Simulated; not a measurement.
Geometry relaxation, with input and output: Ga$_{2}$As$_{2}$S (part 1 of 2)

The run: geometry relaxation of Ga$_{2}$As$_{2}$S (slab, 5 atoms in the cell). Method and program: DFT PBE, scalar-relativistic, plane waves, PAW, PAW set soft_1, spin-polarised.

The structure derives from an entry of the Crystallography Open Database. The input holds or restrains some coordinates. Forces given for the steps count only the free coordinates. Figures and captions count atoms from 1; the log counts them from 0 in places.

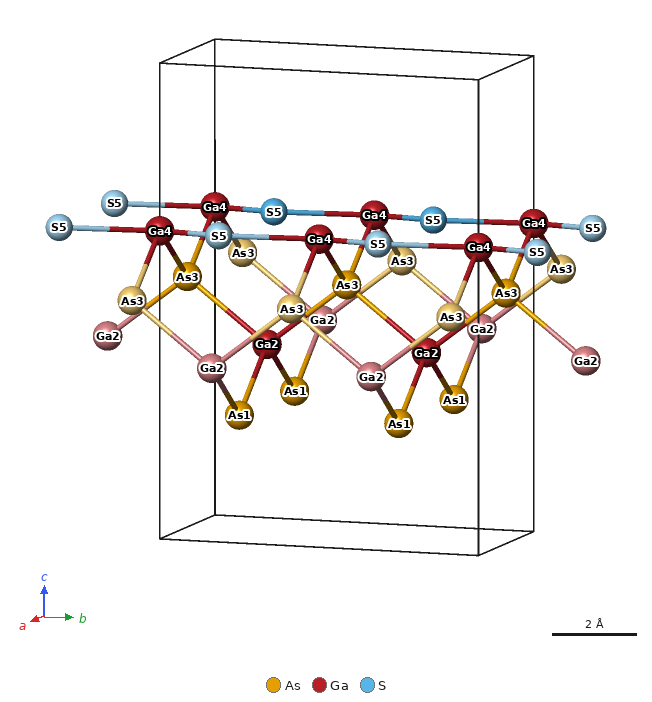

**Figure 1.** The starting structure (ball-and-stick view of the 1 × 2 repeat of the cell, with the vacuum cut short, seen slightly off an axis; neighbours outside the cell are drawn fainter; atoms are numbered from 1 in the order of the input). An atom can appear more than once, as a periodic image.

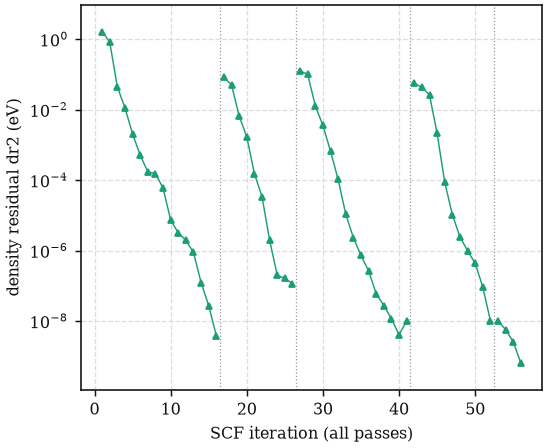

**Figure 2.** Convergence of the self-consistent field: density residual dr2 against the SCF iteration. The dotted lines part the SCF passes of the relaxation: geometry steps, rejected trials and re-solves on a re-selected basis. The 5 passes take 4 to 16 iterations each, 56 in all.

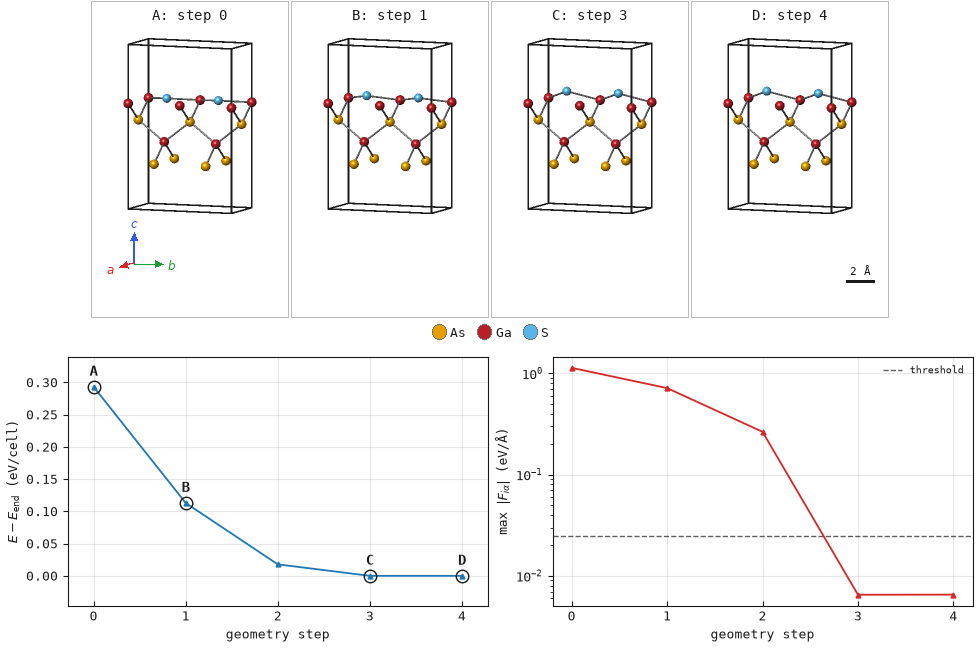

**Figure 3.** Frames of the restrained relaxation (ball-and-stick view of the 1 × 2 repeat of the cell, with the vacuum cut short, seen slightly off an axis) above the curves, on which the letters mark them (the first geometry is step 0 here and step 1 in the log).

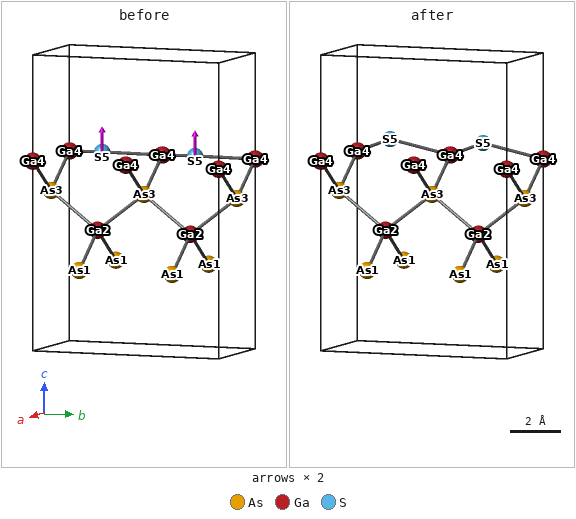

**Figure 4.** Before (left) and after (right) the restrained relaxation, at one scale (ball-and-stick view of the 1 × 2 repeat of the cell, with the vacuum cut short, seen slightly off an axis). The pink arrows give the displacements, magnified 2 times. After 4 geometry steps the energy has fallen by 0.293 eV per cell of the calculation. Largest force component: 1.1 eV/Å at the start, 0.0065 eV/Å at the end. S5 moves most: 0.53 Å. As and Ga stay in place. The lattice vectors keep their values. Among the contacts that change: Ga4–S5 2.547 → 2.641 Å. Among the angles that change: As3–Ga4–S5 63.4° → 71.5°, As3–Ga4–S5 122.4° → 129.1°, S5–Ga4–S5 105.8° → 100.6°. (Atoms are counted from 1 in the order of the input.)

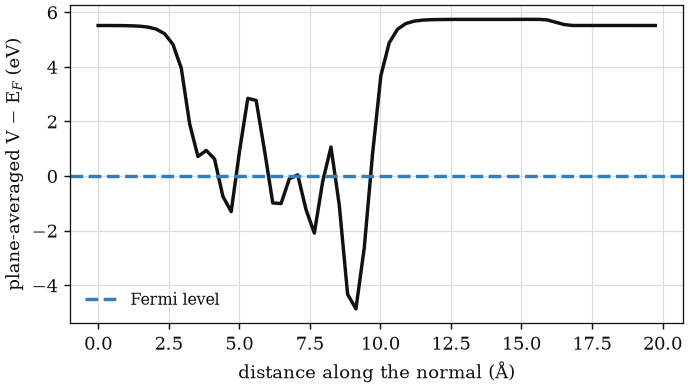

**Figure 5.** Plane average of the electrostatic potential energy of an electron across the cell, from the Fermi level. The vacuum level lies 5.74 eV above the Fermi level on the upper side and 5.52 eV on the lower.

The input that produced these results follows, with the program's output.

Input file
```yaml
crystal:
  lattice:
    - [4.062960926, 0.0, 0.0]
    - [0.0, 4.062960926, 0.0]
    - [0.0, 0.0, 19.8904986572]
  atoms:
    - { symbol: As, position: [0.0, 0.5, 0.2011010417] }
    - { symbol: Ga, position: [0.5, 0.5, 0.2733201266] }
    - { symbol: As, position: [0.5, 0.0, 0.3511019681] }
    - { symbol: Ga, position: [0.0, 0.0, 0.4218345051] }
    - { symbol: S, position: [0.375, 0.5, 0.4318895572], spin: 2.0 }
basis:
  ecutwfc: 420
kpoints:
  mp_grid: { grid: [7, 7, 1] }
hamiltonian:
  xc: pbe
  pseudopotentials: { kind: paw, paw: { folder: soft_1 } }
scf:
  occupations: { method: gaussian, width: 0.05 }
output:
  forces: true
  eigenvalues: true
  populations: true
magnetization:
  spin_polarized: true
relax:
  adjacent_minimum: "off"
  f_tol: 0.025
  max_steps: 16
  constraints: [{ sites: [0, 1, 2, 3] }, { sites: [4], fix: xy }]
efield:
  axis: 3
  dipole_correction: true
  ramp_width: 0.04
```

Run as:
```bash
dft run input.yaml --threads 2 --pin off --max-ram 6144MiB --backend cpu --events-out ev --progress --plain --runs-dir out
```

The program's output
```
Engine: dft, aarch64-unknown-linux-gnu
Pseudopotentials: kind: paw
Pseudopotential: As, paw, valence charge 15, recommended cutoff 420 eV (normal), [file]
Pseudopotential: Ga, paw, valence charge 13, recommended cutoff 420 eV (normal), [file]
Pseudopotential: S, paw, valence charge 6, recommended cutoff 420 eV (normal), [file]
Functional definition: PBE
  parameter kappa = 0.804
  parameter beta = 0.06672455060314922
  exchange = pbe_x(kappa = kappa, mu = beta*pi^2/3)
  correlation = pbe_c(beta = beta)
Crystal: 5 atoms, lattice volume = 328.345 Å³
Basis set: ecut = 420 eV, 6467 PW (Γ), exchange–correlation on 60×60×270 points (8 copies of the dense FFT grid, shifted against one another)
Bands: 39, of which v1, the nominal top of the filled ones, is band 31 counted from 1 (30 counted from 0)
Symmetry: 2 space group operations
k-points: 16 of 49 (time reversal used)
Non-local potential: As, projectors of the file, l = 0: 2, l = 1: 2, l = 2: 3, l = 3: 1
Non-local potential: Ga, projectors of the file, l = 0: 2, l = 1: 2, l = 2: 3, l = 3: 1
Non-local potential: S, projectors of the file, l = 0: 2, l = 1: 2, l = 2: 1
PAW form: soft (Blöchl's): semilocal exchange-correlation on the pseudo side does not see the compensation charge
PAW one-centre angular grid: As, 590 points (default); XC on 64 Gauss nodes
PAW one-centre angular grid: Ga, 590 points (default); XC on 64 Gauss nodes
PAW one-centre angular grid: S, 110 points (default); XC on 64 Gauss nodes
Initial density: superposition of atomic densities (neutral atoms: chi_scale 0, normalization atom)
Starting moments: Σ|m| = 2 μB on 1 of 5 sites
Initial wavefunctions: pseudopotential atomic-orbital guess
Functional: x = pbe(κ = 0.804, μ = 0.2195149727645171), c = pbe(β = 0.06672455060314922)
iter 1 solved again at ethr=2.70e-3 eV; its pass at ethr=3.10e-3 eV (dr2=1.67e0 eV) is discarded
SCF iter   1: F=—  HF=-18178.461194 eV  |F-HF|=—  |Δ(HF+E_count)|=         —  Δρ=1.69e-2 (↑1.29e-2 ↓1.69e-2)  dr2=1.63e0  dr2_m=4.33e-1  M=0.444 μB ∫|m|=0.677 μB  β_m=0.30  ethr=2.70e-3  p=-0.000 e·Å  D=-1.28e-6 V/Å  ΔV_dip=0.00 eV  dr2_dipole=1.20e-1  V_vac-E_F(+/−)=5.91/5.91 eV  ⟨swp⟩=1.1  Hψ=7336  notcnv=0
efield: sawtooth ramp at fractional position 0.7965 (placed from the atoms, in the widest stretch of the axis that holds none; the zero of the levels goes with the place), width 0.0400; the density the first Hamiltonian is built on has a dipole p = -0.000 e·Å; the dipole correction subtracts the counter field D = -1.28e-6 V/Å, which shifts the + side's vacuum level by +0.00 eV against the − side's; the planar-averaged density in the ramp window peaks in size at 4.0e-6 e/Å³
preconditioner: auto → LDOS  [metal: Δε(μ)=0.038 eV  Ē_g=13.081 eV  σ=0.050 eV  W_gap=0.41  n_scr=48 (ndim 8)  ℏωp=13.3 eV  f_vac=0.598  D(μ)=3.38/eV (n_scr^D=8)]
spin=Collinear: LDOS preconditioning applied to the charge; magnetization (m = ρ↑ − ρ↓) channel mixes plain (no charge-response kernel on spin).
SCF iter   2: F=—  HF=-18178.560349 eV  |F-HF|=—  |Δ(HF+E_count)|=   9.92e-2  Δρ=1.30e-2 (↑9.71e-3 ↓1.30e-2)  dr2=8.35e-1  dr2_m=2.60e-1  M=0.311 μB ∫|m|=0.539 μB  β_m=0.30  ethr=2.64e-3  p=0.014 e·Å  D=7.84e-3 V/Å  ΔV_dip=-0.16 eV  dr2_dipole=4.63e-2  V_vac-E_F(+/−)=5.66/5.81 eV  ⟨swp⟩=2.2  Hψ=1493  notcnv=0  κ⁻¹=1.0e0(r=1)
SCF iter   3: F=—  HF=-18178.578408 eV  |F-HF|=—  |Δ(HF+E_count)|=   1.81e-2  Δρ=7.53e-3 (↑7.27e-3 ↓7.53e-3)  dr2=4.41e-2  dr2_m=1.54e-1  M=0.253 μB ∫|m|=0.432 μB  β_m=0.30  ethr=1.35e-3  p=0.041 e·Å  D=2.24e-2 V/Å  ΔV_dip=-0.44 eV  dr2_dipole=2.69e-4  V_vac-E_F(+/−)=5.07/5.51 eV  ⟨swp⟩=3.8  Hψ=1954  notcnv=0  defer=11  κ⁻¹=1.7e-2(r=2)
SCF iter   4: F=—  HF=-18178.661018 eV  |F-HF|=—  |Δ(HF+E_count)|=   8.26e-2  Δρ=5.80e-3 (↑5.62e-3 ↓5.80e-3)  dr2=1.13e-2  dr2_m=9.56e-2  M=0.173 μB ∫|m|=0.350 μB  β_m=0.30  ethr=7.12e-5  p=0.040 e·Å  D=2.20e-2 V/Å  ΔV_dip=-0.44 eV  dr2_dipole=5.03e-7  V_vac-E_F(+/−)=5.00/5.43 eV  ⟨swp⟩=2.1  Hψ=2129  notcnv=0  defer=86  κ⁻¹=7.8e-3(r=3)
SCF iter   5: F=—  HF=-18178.713886 eV  |F-HF|=—  |Δ(HF+E_count)|=   5.29e-2  Δρ=4.46e-3 (↑4.41e-3 ↓4.46e-3)  dr2=2.04e-3  dr2_m=5.88e-2  M=0.116 μB ∫|m|=0.290 μB  β_m=0.30  ethr=1.82e-5  p=0.038 e·Å  D=2.12e-2 V/Å  ΔV_dip=-0.42 eV  dr2_dipole=4.14e-7  V_vac-E_F(+/−)=4.93/5.35 eV  ⟨swp⟩=2.0  Hψ=1730  notcnv=0  defer=88  κ⁻¹=6.0e-4(r=4)
SCF iter   6: F=—  HF=-18178.745567 eV  |F-HF|=—  |Δ(HF+E_count)|=   3.17e-2  Δρ=3.50e-3 (↑3.50e-3 ↓3.46e-3)  dr2=5.10e-4  dr2_m=3.64e-2  M=0.073 μB ∫|m|=0.241 μB  β_m=0.30  ethr=3.29e-6  p=0.038 e·Å  D=2.07e-2 V/Å  ΔV_dip=-0.41 eV  dr2_dipole=1.27e-11  V_vac-E_F(+/−)=4.90/5.31 eV  ⟨swp⟩=2.0  Hψ=1833  notcnv=0  defer=88  κ⁻¹=1.6e-4(r=5)
SCF iter   7: F=—  HF=-18178.764863 eV  |F-HF|=—  |Δ(HF+E_count)|=   1.93e-2  Δρ=2.74e-3 (↑2.72e-3 ↓2.74e-3)  dr2=1.73e-4  dr2_m=2.24e-2  M=0.044 μB ∫|m|=0.203 μB  β_m=0.34  ethr=8.22e-7  p=0.036 e·Å  D=2.00e-2 V/Å  ΔV_dip=-0.40 eV  dr2_dipole=1.73e-5  V_vac-E_F(+/−)=4.89/5.28 eV  ⟨swp⟩=2.9  Hψ=1939  notcnv=0  defer=88
Mixer restart at iter 7: flushing history
spin-set hold released at iteration 7 (site moments contracting): the magnetisation degrees of freedom join the quasi-Newton model from the next iteration; the mixer history was flushed
SCF iter   8: F=—  HF=-18178.777915 eV  |F-HF|=—  |Δ(HF+E_count)|=   1.31e-2  Δρ=2.08e-3 (↑2.04e-3 ↓2.08e-3)  dr2=1.52e-4  dr2_m=1.28e-2  M=0.023 μB ∫|m|=0.167 μB  β_m=0.65  ethr=2.79e-7  p=0.036 e·Å  D=2.00e-2 V/Å  ΔV_dip=-0.40 eV  dr2_dipole=1.53e-5  V_vac-E_F(+/−)=4.89/5.28 eV  ⟨swp⟩=3.0  Hψ=1960  notcnv=0  defer=88
density mixer auto → msr1: a metal under ldos (density of states about μ 0.80 of a free-electron gas's, 48 screened modes)
SCF iter   9: F=—  HF=-18178.795124 eV  |F-HF|=—  |Δ(HF+E_count)|=   1.72e-2  Δρ=1.71e-4 (↑1.71e-4 ↓1.42e-4)  dr2=5.99e-5  dr2_m=7.02e-5  M=-0.030 μB ∫|m|=0.049 μB  β_m=0.82  ethr=2.46e-7  p=0.037 e·Å  D=2.01e-2 V/Å  ΔV_dip=-0.40 eV  dr2_dipole=1.50e-5  V_vac-E_F(+/−)=4.88/5.28 eV  ⟨swp⟩=4.1  Hψ=2570  notcnv=0  defer=88
SCF iter  10: F=—  HF=-18178.795325 eV  |F-HF|=—  |Δ(HF+E_count)|=   2.01e-4  Δρ=9.04e-5 (↑7.78e-5 ↓9.04e-5)  dr2=7.36e-6  dr2_m=2.07e-5  M=-0.022 μB ∫|m|=0.035 μB  β_m=0.91  ethr=2.52e-8  p=0.037 e·Å  D=2.02e-2 V/Å  ΔV_dip=-0.40 eV  dr2_dipole=6.96e-7  V_vac-E_F(+/−)=4.88/5.28 eV  ⟨swp⟩=11.2  Hψ=6607  notcnv=0
SCF iter  11: F=—  HF=-18178.795410 eV  |F-HF|=—  |Δ(HF+E_count)|=   8.51e-5  Δρ=4.26e-5 (↑4.26e-5 ↓3.99e-5)  dr2=3.18e-6  dr2_m=4.71e-6  M=-0.014 μB ∫|m|=0.020 μB  β_m=0.95  ethr=1.19e-8  p=0.037 e·Å  D=2.02e-2 V/Å  ΔV_dip=-0.40 eV  dr2_dipole=5.24e-7  V_vac-E_F(+/−)=4.88/5.28 eV  ⟨swp⟩=8.4  Hψ=5531  notcnv=0
SCF iter  12: F=—  HF=-18178.795434 eV  |F-HF|=—  |Δ(HF+E_count)|=   2.33e-5  Δρ=2.45e-5 (↑2.45e-5 ↓2.35e-5)  dr2=1.95e-6  dr2_m=1.35e-6  M=-0.008 μB ∫|m|=0.011 μB  β_m=0.94  ethr=5.12e-9  p=0.037 e·Å  D=2.02e-2 V/Å  ΔV_dip=-0.40 eV  dr2_dipole=1.68e-8  V_vac-E_F(+/−)=4.88/5.28 eV  ⟨swp⟩=7.6  Hψ=5183  notcnv=0
SCF iter  13: F=—  HF=-18178.795440 eV  |F-HF|=—  |Δ(HF+E_count)|=   6.21e-6  Δρ=1.44e-5 (↑1.32e-5 ↓1.44e-5)  dr2=8.81e-7  dr2_m=4.11e-7  M=-0.004 μB ∫|m|=0.006 μB  β_m=0.89  ethr=3.15e-9  p=0.037 e·Å  D=2.02e-2 V/Å  ΔV_dip=-0.40 eV  dr2_dipole=9.67e-8  V_vac-E_F(+/−)=4.88/5.28 eV  ⟨swp⟩=6.8  Hψ=5075  notcnv=0
SCF iter  14: F=—  HF=-18178.795441 eV  |F-HF|=—  |Δ(HF+E_count)|=   1.48e-6  Δρ=6.96e-6 (↑6.96e-6 ↓6.11e-6)  dr2=1.23e-7  dr2_m=1.03e-7  M=-0.002 μB ∫|m|=0.003 μB  β_m=0.87  ethr=1.42e-9  p=0.037 e·Å  D=2.02e-2 V/Å  ΔV_dip=-0.40 eV  dr2_dipole=2.44e-11  V_vac-E_F(+/−)=4.88/5.28 eV  ⟨swp⟩=5.9  Hψ=4286  notcnv=0
SCF iter  15: F=—  HF=-18178.795442 eV  |F-HF|=—  |Δ(HF+E_count)|=   5.11e-7  Δρ=2.61e-6 (↑2.61e-6 ↓2.46e-6)  dr2=2.73e-8  dr2_m=1.63e-8  M=-0.001 μB ∫|m|=0.001 μB  β_m=0.87  ethr=1.98e-10  p=0.037 e·Å  D=2.02e-2 V/Å  ΔV_dip=-0.40 eV  dr2_dipole=4.34e-9  V_vac-E_F(+/−)=4.88/5.28 eV  ⟨swp⟩=4.8  Hψ=3940  notcnv=0
SCF iter  16: F=-18178.795442 eV  HF=-18178.795442 eV  |F-HF|=5.70e-9  |Δ(HF+E_count)|=   6.63e-8  Δρ=1.04e-6 (↑1.04e-6 ↓1.03e-6)  dr2=3.82e-9  dr2_m=2.83e-9  M=-0.000 μB ∫|m|=0.000 μB  ethr=4.40e-11  p=0.037 e·Å  D=2.02e-2 V/Å  ΔV_dip=-0.40 eV  dr2_dipole=3.83e-10  V_vac-E_F(+/−)=4.88/5.28 eV  ⟨swp⟩=3.9  Hψ=2913  notcnv=0
WARN: the starting moments were not kept: the SCF closed with an absolute magnetisation of 3.0e-4 μB, where they sum to 2 μB in size (1 site). That is at most 0.1 of that sum. Measured as dr2_m measures the in/out step, that magnetisation stands 5.2e-9 eV from none, at or under the dr2_threshold of 1.6e-5 eV: it is no larger than a step whose dr2_m would equal this threshold. The system may hold no moment; this SCF shows only that its start led to no more than that. To try another start: raise the starting moments (crystal.atoms[].spin, magnetization.per_species, magnetization.initial_magnetization, or on a non-collinear deck that types none of these the spinor_matrix: blocks that start its atoms; where the total moment is fixed, keep their sum and leave initial_magnetization as it is; typed ones take the place of any that the run laid by itself, positive ones on a crystal's lanthanoids without a Hubbard term where scf.initial_density.shell_occupations: [] is typed) or, if the notice of its spin-set hold's release reads "site moments contracting" or "site moments show no strong build", lengthen the hold (scf.mixing.spin_hold: { on: { confirm: 4 } }). Each may lead to a state that holds a moment. A second SCF, from the converged charge density, with the starting moments and any scf.initial_density.shell_occupations laid on it anew, would have followed, and was not run: the deck does not ask for one (magnetization.retry_lost_moments is false, the default). To let it run, set magnetization.retry_lost_moments: true and run the deck again, where that key's refused combinations let it; where memory then withholds it, that run's warning says so.
SCF 1 converged in 16 iterations: F = -18178.795442 eV  dr2 = 3.82e-9
  greatest PAW one-centre occupation: 0.999 electrons in one spin orbital (limit 2), on the As atom at site 2 (counted from 0), in its partial waves of l = 2
relax step   1: F+E_penalty+E_count = -18178.79544189 eV  Δ(F+E_penalty+E_count) = +0.000e0 eV  max|allowed force component| = 1.135e0 eV/Å  Δτ_max = 0.0000 Å  (16 SCF iters, dr2 threshold 1.56e-5 eV, accepted)
Initial density: handed on by an earlier stage of this run
Starting moments: Σ|m| = 2 μB on 1 of 5 sites; this step starts from the density that it was given
Initial wavefunctions: those handed on with the density
iter 1 solved again at ethr=1.04e-4 eV; its pass at ethr=3.10e-3 eV (dr2=6.44e-2 eV) is discarded
```

Run time: the PBE relaxation behind this (5 atoms in its input) took 3.3 min (wall time) on 2 threads of Arm Neoverse V1, with a peak memory of 0.74 GiB. The host was shared with other jobs. The program was a development build.
